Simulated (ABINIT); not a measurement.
**PbI2 (P-3m1): a self-consistent loop beyond G0W0, cycle by cycle**

Wanted: G0W0 and self-consistent gaps of PbI2 (P-3m1), with the cost of the cycles.

Program: ABINIT 10.8.3. Level of theory: PBE and many-body steps on it, plane waves. Results are calculated unless marked as measured.

## 1. The structure

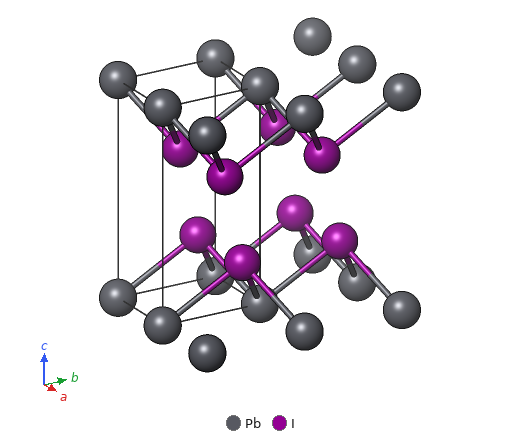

The starting structure, seen slightly off an axis (lead dark grey, iodine purple). 2×2×1 cells are drawn. Bonds to atoms that aren't drawn are left out. Some periodic images of atoms are drawn too.

The cell and positions come from the Crystallography Open Database and are kept as given unless a step says otherwise. Spin-orbit coupling is left out unless a step names it.

## 2. Empty states on the mesh, 3×3×2 mesh, 142 bands

This step: ABINIT 10.8.3; DFT, PBE, plane waves, norm-conserving pseudopotentials.

The sums over transitions need many empty states on a uniform mesh; this step solves for them.

run.abi reads:

```
acell 3*1.0 Angstrom
rprim 
  4.554999999978 0.000000000005 0.000000000000
  -2.277499999993 3.944745714217 0.000000000000
  0.000000000000 0.000000000000 6.977000000000
ntypat 2
znucl 82 53
natom 3
typat 1 2 2
xred 
  0.000000000000 0.000000000000 0.000000000000
  0.333333333333 0.666666666667 0.265000000000
  0.666666666667 0.333333333333 0.735000000000
pp_dirpath "pseudos"
pseudos "Pb.upf, I.upf"
ecut 34
ngkpt 3 3 2
nshiftk 1
shiftk 0 0 0
kptopt 1
chksymbreak 0
iscf -2
irdden 1
istwfk *1
nband 142
nbdbuf 12
tolwfr 1e-09
nstep 60
prtvol 0
indata_prefix "in"
outdata_prefix "out"
tmpdata_prefix "tmp"
```

On the command line:

```sh
$ OMP_NUM_THREADS=1 mpirun -n 4 abinit run.abi > log
```

Numbers of over 12 decimals in the logs are rounded to 6 here.

The log of the run:

```text
.Version 10.8.3 of ABINIT. v10.8.2 released Aug 2026.

 Symmetries : space group P-3 m 1 (#164); Bravais hP (primitive hexag.)
[... echo of the input left out ...]
== DATASET  1 ==================================================================
-   mpi_nproc: 4, omp_nthreads: 1 (-1 if OMP is not activated)

--- !DatasetInfo
iteration_state: {dtset: 1, }
dimensions: {natom: 3, nkpt: 6, mband: 142, nsppol: 1, nspinor: 1, nspden: 1, mpw: 8051, }
cutoff_energies: {ecut:  34.0, pawecutdg:  -1.0, }
[...]
1.54444    1.57680    1.57837    1.57837    1.58229    1.58626    1.58626    1.60399
   1.60399    1.60710    1.61482    1.63772    1.64739    1.64739    1.64948    1.64948
   1.70486    1.73643    1.78207    1.78316    1.78722    1.79047
 prteigrs : prtvol=0 or 1, do not print more k-points.

== END DATASET(S) ==============================================================
================================================================================

 -outvars: echo values of variables after computation  --------
            nband         142
             nkpt           6
          spgroup         164
 [... the other variables as echoed above ...]

 Calculation completed.
```

Elapsed: 2.3 min, on 4 MPI ranks of Intel Xeon Platinum 8259CL at 2.50GHz (Skylake/Cascade Lake), shared host; peak memory 0.47 GiB.

Numbers from this step:

```
gap                                                           : 2.234 eV
k of the valence top                                          : 0, 0, 0.5
k of the conduction bottom                                    : 0, 0, 0.5
least direct gap                                              : 2.234 eV
k points computed                                             : 6
lowest point of the top converged band, above the valence top : 39.77 eV
```

On this mesh the gap is 2.234 eV.

The density comes from a self-consistent run that is not shown.

## 3. Screening, 3×3×2 mesh, 130 bands, screening to 108.8 eV

The RPA dielectric matrix is built and inverted for each q.

This step: RPA screening on PBE, plane waves, norm-conserving pseudopotentials.

Edit run.abi of step 2 so:

```diff
@@ -21,10 +21,11 @@
 chksymbreak 0
-iscf -2
-irdden 1
 istwfk *1
-nband 142
-nbdbuf 12
-tolwfr 1e-09
-nstep 60
-prtvol 0
+occopt 1
+irdwfk 1
+optdriver 3
+nband 130
+ecuteps 4
+inclvkb 2
+awtr 1
+symchi 1
 indata_prefix "in"
```

The log of the run:

```text
.Version 10.8.3 of ABINIT. v10.8.2 released Aug 2026.

 Symmetries : space group P-3 m 1 (#164); Bravais hP (primitive hexag.)
[... echo of the input left out ...]
== DATASET  1 ==================================================================
-   mpi_nproc: 4, omp_nthreads: 1 (-1 if OMP is not activated)

--- !DatasetInfo
iteration_state: {dtset: 1, }
dimensions: {natom: 3, nkpt: 6, mband: 130, nsppol: 1, nspinor: 1, nspden: 1, mpw: 8051, }
cutoff_energies: {ecut:  34.0, pawecutdg:  -1.0, }
electrons: {nelect:   7.20000000E+01, charge:   0.00000000E+00, occopt:   1.00000000E+00, tsmear:   1.00000000E-02, }

 SCREENING: Calculation of the susceptibility and dielectric matrices

 Based on a program developped by R.W. Godby, V. Olevano, G. Onida, and L. Reining.
 Incorporated in ABINIT by V. Olevano, G.-M. Rignanese, and M. Torrent.
.Using double precision arithmetic ; gwpc =  8

[... cell and pseudopotentials left out ...]
--------------------------------------------------------------------------------

 ==== K-mesh for the wavefunctions ====
 Number of points in the irreducible wedge :     6
[... list of points left out ...]
 Together with 12 symmetry operations and time-reversal symmetry
 yields    18 points in the full Brillouin Zone.

 ==== Q-mesh for the screening function ====
 Number of points in the irreducible wedge :     6
[... list of points left out ...]
 Together with 12 symmetry operations and time-reversal symmetry
 yields    18 points in the full Brillouin Zone.

 setmesh: FFT mesh size selected  =    27x   27x   48
          total number of points  =        34992

 vcoul_init : cutoff-mode = AUXILIARY_FUNCTION
 q-points for optical limit:   1
     1)      0.000010    0.000020    0.000030

- screening: taking advantage of time-reversal symmetry
- Maximum band index for partially occupied states nbvw = 36
- Remaining bands to be divided among processors   nbcw = 94
- Number of bands treated by each node ~23

 Number of electrons calculated from density =   72.0000; Expected =   72.0000
 average of density, n =  0.085106
 r_s =    1.4103
 omega_plasma =   28.1407 [eV]

 calculating chi0 at frequencies [eV] :
  1    0.000000E+00    0.000000E+00
  2    0.000000E+00    2.814074E+01

--------------------------------------------------------------------------------
  q-point number  1        q = ( 0.000000, 0.000000, 0.000000) [r.l.u.]
--------------------------------------------------------------------------------
[... chi0 elements left out ...]
 For q-point:  0.000010 0.000020 0.000030
  dielectric constant =   6.0839
  dielectric constant without local fields =   7.5420

  Average fulfillment of the sum rule on Im[epsilon] for q-point    1 :     52.72  [%]
[... wings left out ...]
  q-point number  2        q = ( 0.333333, 0.000000, 0.000000) [r.l.u.]
--------------------------------------------------------------------------------
[... chi0 elements left out ...]
  Average fulfillment of the sum rule on Im[epsilon] for q-point    2 :     58.20  [%]

 [... 4 further q-points ...]
```

The job ended after 97 s (4 MPI ranks; peak memory 1.4 GiB; 6.5 min of CPU time).

This step gave:

```yaml
eps_infinity_with_local_fields_on_this_mesh_along_the_program_s_q_direction: 6.084
the_same_without_local_fields: 7.542
plasma_frequency: 28.14 eV
plane_waves_in_the_screening_matrix: 311
```

Local fields lower ε∞ by 19 %. On a Γ-centred mesh this coarse the value itself is usually too large, while a short band sum pulls it down.

## 4. G0W0

The self-energy is evaluated for the states that the input lists, and the levels follow from it, in one-shot runs by the linearised quasiparticle equation.

This step: G0W0 on PBE, plane waves, norm-conserving pseudopotentials.

Edit run.abi of step 3 so:

```diff
@@ -24,8 +24,17 @@
 irdwfk 1
-optdriver 3
+optdriver 4
 nband 130
+gwcalctyp 0
+ecutsigx 34
+symsigma 1
+nkptgw 2
+kptgw 
+  0.0000000000 0.0000000000 0.5000000000
+  0.0000000000 0.0000000000 0.0000000000
+bdgw 
+  34 39
+  34 39
 ecuteps 4
-inclvkb 2
-awtr 1
-symchi 1
+irdscr 1
+ppmodel 1
 indata_prefix "in"
```

The log of the run:

```text
.Version 10.8.3 of ABINIT. v10.8.2 released Aug 2026.

 Symmetries : space group P-3 m 1 (#164); Bravais hP (primitive hexag.)
[... echo of the input left out ...]
== DATASET  1 ==================================================================
-   mpi_nproc: 4, omp_nthreads: 1 (-1 if OMP is not activated)

--- !DatasetInfo
iteration_state: {dtset: 1, }
dimensions: {natom: 3, nkpt: 6, mband: 130, nsppol: 1, nspinor: 1, nspden: 1, mpw: 8051, }
cutoff_energies: {ecut:  34.0, pawecutdg:  -1.0, }
electrons: {nelect:   7.20000000E+01, charge:   0.00000000E+00, occopt:   1.00000000E+00, tsmear:   1.00000000E-02, }

 SIGMA: Calculation of the GW corrections

 Based on a program developped by R.W. Godby, V. Olevano, G. Onida, and L. Reining.
 Incorporated in ABINIT by V. Olevano, G.-M. Rignanese, and M. Torrent.
.Using double precision arithmetic ; gwpc =  8

[... cell and pseudopotentials left out ...]
--------------------------------------------------------------------------------

 ==== K-mesh for the wavefunctions ====
 Number of points in the irreducible wedge :     6
[... list of points left out ...]
 Together with 12 symmetry operations and time-reversal symmetry
 yields    18 points in the full Brillouin Zone.

 ==== Q-mesh for screening function ====
 Number of points in the irreducible wedge :     6
[... list of points left out ...]
 Together with 12 symmetry operations and time-reversal symmetry
 yields    18 points in the full Brillouin Zone.

 vcoul_init : cutoff-mode = AUXILIARY_FUNCTION
 q-points for optical limit:   1
     1)      0.000010    0.000020    0.000030
 setmesh: FFT mesh size selected  =    40x   40x   72
          total number of points  =       115200

 Number of electrons calculated from density =   72.0000; Expected =   72.0000
 average of density, n =  0.085106
 r_s =    1.4103
 omega_plasma =   28.1407 [eV]

 === KS Band Gaps ===
  >>>> For spin  1
   Minimum direct gap =   2.2338 [eV], located at k-point      :   0.0000  0.0000  0.5000
   Fundamental gap    =   2.2338 [eV], Top of valence bands at :   0.0000  0.0000  0.5000
                                       Bottom of conduction at :   0.0000  0.0000  0.5000
 SIGMA fundamental parameters:
 PLASMON POLE MODEL  1
 number of plane-waves for SigmaX                 8051
 number of plane-waves for SigmaC and W            311
 number of plane-waves for wavefunctions          8051
 number of bands                                   130
 number of independent spin polarizations            1
 number of spinorial components                      1
 number of k-points in IBZ                           6
 number of q-points in IBZ                           6
 number of symmetry operations                      12
 number of k-points in BZ                           18
 number of q-points in BZ                           18
 number of frequencies for dSigma/dE                 9
 frequency step for dSigma/dE [eV]                0.25
 number of omega for Sigma on real axis              0
 max omega for Sigma on real axis  [eV]           0.00
 zcut for avoiding poles [eV]                     0.10

 EPSILON^-1 parameters (SCR file):
 dimension of the eps^-1 matrix on file            311
 dimension of the eps^-1 matrix used               311
 number of plane-waves for wavefunctions          8051
 number of bands                                   130
 number of q-points in IBZ                           6
 number of frequencies                               2
 number of real frequencies                          1
 number of imag frequencies                          1

 matrix elements of self-energy operator (all in [eV])

 Perturbative Calculation

--- !SelfEnergy_ee
iteration_state: {dtset: 1, }
kpoint     : [   0.000,    0.000,    0.500, ]
spin       : 1
KS_gap     :    2.234
QP_gap     :    2.996
Delta_QP_KS:    0.762
data: !SigmaeeData |
     Band     E0 <VxcDFT>   SigX SigC(E0)      Z dSigC/dE  Sig(E)    E-E0       E
       34   3.214 -13.619 -16.284   2.133   0.798  -0.254 -14.043  -0.424   2.790
       35   3.214 -13.619 -16.284   2.133   0.798  -0.254 -14.043  -0.424   2.790
       36   3.966 -13.941 -15.803   1.572   0.805  -0.242 -14.174  -0.233   3.733
       37   6.200  -9.978  -6.277  -3.061   0.827  -0.210  -9.449   0.529   6.729
       38   7.163 -10.948  -7.106  -2.985   0.822  -0.217 -10.244   0.704   7.866
       39   7.163 -10.948  -7.106  -2.985   0.822  -0.217 -10.244   0.704   7.866

--- !SelfEnergy_ee
iteration_state: {dtset: 1, }
kpoint     : [   0.000,    0.000,    0.000, ]
spin       : 1
KS_gap     :    3.192
QP_gap     :    4.112
Delta_QP_KS:    0.920
data: !SigmaeeData |
     Band     E0 <VxcDFT>   SigX SigC(E0)      Z dSigC/dE  Sig(E)    E-E0       E
[...]
37   6.445 -10.167  -6.467  -3.024   0.824  -0.214  -9.610   0.557   7.002
       38   7.346 -11.220  -7.300  -3.018   0.819  -0.221 -10.481   0.739   8.085
       39   7.346 -11.220  -7.300  -3.018   0.819  -0.221 -10.481   0.739   8.085

== END DATASET(S) ==============================================================
================================================================================

 -outvars: echo values of variables after computation  --------
           etotal      0.0000000000E+00
            nband         130
             nkpt           6
          spgroup         164
 [... the other variables as echoed above ...]

 Calculation completed.
```

The job ended after 21 s (4 MPI ranks; peak memory 1.2 GiB).

Numbers from this step:

```
G0W0 gap on the points computed              : 2.996 eV
starting gap on the mesh                     : 2.234 eV
k of the valence top                         : 0, 0, 0.5
k of the conduction bottom                   : 0, 0, 0.5
Z at the valence top                         : 0.805
Z at the conduction bottom                   : 0.827
least direct G0W0 gap on the computed points : 2.996 eV
```

The gap on the mesh goes from 2.23 eV to 3.00 eV, a correction of +0.76 eV.

## 5. Self-consistent COHSEX, cycle 1

This step: self-consistent COHSEX on PBE, plane waves, norm-conserving pseudopotentials.

Edit run.abi of step 4 so:

```diff
@@ -26,15 +26,23 @@
 nband 130
-gwcalctyp 0
+gwcalctyp 27
 ecutsigx 34
-symsigma 1
-nkptgw 2
+symsigma 0
+nkptgw 6
 kptgw 
+  0.0000000000 0.0000000000 0.0000000000
+  0.3333333333 0.0000000000 0.0000000000
+  0.3333333333 0.3333333333 0.0000000000
   0.0000000000 0.0000000000 0.5000000000
-  0.0000000000 0.0000000000 0.0000000000
+  0.3333333333 0.0000000000 0.5000000000
+  0.3333333333 0.3333333333 0.5000000000
 bdgw 
-  34 39
-  34 39
+  30 42
+  30 42
+  30 42
+  30 42
+  30 42
+  30 42
 ecuteps 4
 irdscr 1
-ppmodel 1
+rhoqpmix 0.3
 indata_prefix "in"
```

The log of the run:

```text
.Version 10.8.3 of ABINIT. v10.8.2 released Aug 2026.

 Symmetries : space group P-3 m 1 (#164); Bravais hP (primitive hexag.)
[... echo of the input left out ...]
== DATASET  1 ==================================================================
-   mpi_nproc: 4, omp_nthreads: 1 (-1 if OMP is not activated)

--- !DatasetInfo
iteration_state: {dtset: 1, }
dimensions: {natom: 3, nkpt: 6, mband: 130, nsppol: 1, nspinor: 1, nspden: 1, mpw: 8051, }
cutoff_energies: {ecut:  34.0, pawecutdg:  -1.0, }
electrons: {nelect:   7.20000000E+01, charge:   0.00000000E+00, occopt:   1.00000000E+00, tsmear:   1.00000000E-02, }

 SIGMA: Calculation of the GW corrections

 Based on a program developped by R.W. Godby, V. Olevano, G. Onida, and L. Reining.
 Incorporated in ABINIT by V. Olevano, G.-M. Rignanese, and M. Torrent.
.Using double precision arithmetic ; gwpc =  8

[... cell and pseudopotentials left out ...]
--------------------------------------------------------------------------------

 ==== K-mesh for the wavefunctions ====
 Number of points in the irreducible wedge :     6
[... list of points left out ...]
 Together with 12 symmetry operations and time-reversal symmetry
 yields    18 points in the full Brillouin Zone.

 ==== Q-mesh for screening function ====
 Number of points in the irreducible wedge :     6
[... list of points left out ...]
 Together with 12 symmetry operations and time-reversal symmetry
 yields    18 points in the full Brillouin Zone.

 vcoul_init : cutoff-mode = AUXILIARY_FUNCTION
 q-points for optical limit:   1
     1)      0.000010    0.000020    0.000030
 setmesh: FFT mesh size selected  =    40x   40x   72
          total number of points  =       115200

 Number of electrons calculated from density =   72.0000; Expected =   72.0000
[...]
KS_gap     :    3.905
QP_gap     :    5.491
Delta_QP_KS:    1.586
data: !SigmaeeData |
     Band     E_DFT   <VxcDFT>   E(N-1)  <Hhartree>   SigX  SigC[E(N-1)]    Z     dSigC/dE  Sig[E(N)]  DeltaE  E(N)_pert E(N)_diago
[...]
--- !SelfEnergy_ee
iteration_state: {dtset: 1, }
kpoint     : [   0.333,    0.333,    0.500, ]
spin       : 1
KS_gap     :    3.474
QP_gap     :    5.025
Delta_QP_KS:    1.551
data: !SigmaeeData |
     Band     E_DFT   <VxcDFT>   E(N-1)  <Hhartree>   SigX  SigC[E(N-1)]    Z     dSigC/dE  Sig[E(N)]  DeltaE  E(N)_pert E(N)_diago
[...]
41    11.735    -8.695    11.735    20.431    -4.291    -5.022     1.000     0.000    -9.313    -0.618    11.117    11.118
       42    11.735    -8.695    11.735    20.431    -4.291    -5.021     1.000     0.000    -9.312    -0.617    11.118    11.119

 New Fermi energy :        1.349308E-01 Ha ,    3.671655E+00 eV

 === QP Band Gaps ===
  >>>> For spin  1
   Minimum direct gap =   3.6424 [eV], located at k-point      :   0.0000  0.0000  0.5000
   Fundamental gap    =   3.6424 [eV], Top of valence bands at :   0.0000  0.0000  0.5000
                                       Bottom of conduction at :   0.0000  0.0000  0.5000

 writing QP data on file : out_QPS

 Convergence of QP corrections
 >>>>> For spin  1 <<<<<
.  kptgw no:  1; Maximum DeltaE = (  -0.000  -0.000) for band index:  1
.  kptgw no:  2; Maximum DeltaE = (  11.345   0.000) for band index:  1
.  kptgw no:  3; Maximum DeltaE = (  -0.000   0.000) for band index:  1
.  kptgw no:  4; Maximum DeltaE = (  -0.762   0.000) for band index:  1
.  kptgw no:  5; Maximum DeltaE = (  -0.787   0.000) for band index:  1
.  kptgw no:  6; Maximum DeltaE = (  -0.781   0.000) for band index:  1

== END DATASET(S) ==============================================================
================================================================================

 -outvars: echo values of variables after computation  --------
           etotal      0.0000000000E+00
            nband         130
             nkpt           6
          spgroup         164
 [... the other variables as echoed above ...]

 Calculation completed.
```

It took 78 s on 4 MPI ranks; peak memory 1.9 GiB; 5.2 min of CPU time.

Numbers from this step:

| Property | Result |
| --- | --- |
| quasiparticle gap on the mesh | 3.643 eV |
| gap of the density functional on the mesh | 2.234 eV |
| k of the valence top | 0, 0, 0.5 |
| k of the conduction bottom | 0, 0, 0.5 |
| Z at the valence top | 1 |
| Z at the conduction bottom | 1 |
| least direct quasiparticle gap on the computed points | 3.643 eV |

Against G0W0 in ABINIT (3×3×2 mesh, 130 bands, screening to 108.8 eV, Godby-Needs plasmon pole), the gap moves by +0.647 eV.

(Part 1 of 4 ends here.)

[Paths, hosts, dates, memory and timing lines, banners, echoed tables and standing remarks are left out of the program output.]

[Logs are printed without paths, hosts, clocks, repeated set-up lines and the standing remarks that a program may print on its own settings, such as how far it seeks lower states.]

[Runs of the session that timed out or met a known fault of the program may be left out.]

[Hosts, paths, dates, database ids (printed as entryN), source tags and the programs' standing remarks are cut or masked in the printed files.]

[G0W0 gaps are taken among the corrected bands and points alone; a level outside them can change the order at an edge.]

[Where the unnamed code stands beside ABINIT at settings called matched, ABINIT's density can come from a denser mesh and the files from another edition; pairs whose starting gaps differed by over 0.03 eV were left out, so agreement reads better than it is.]
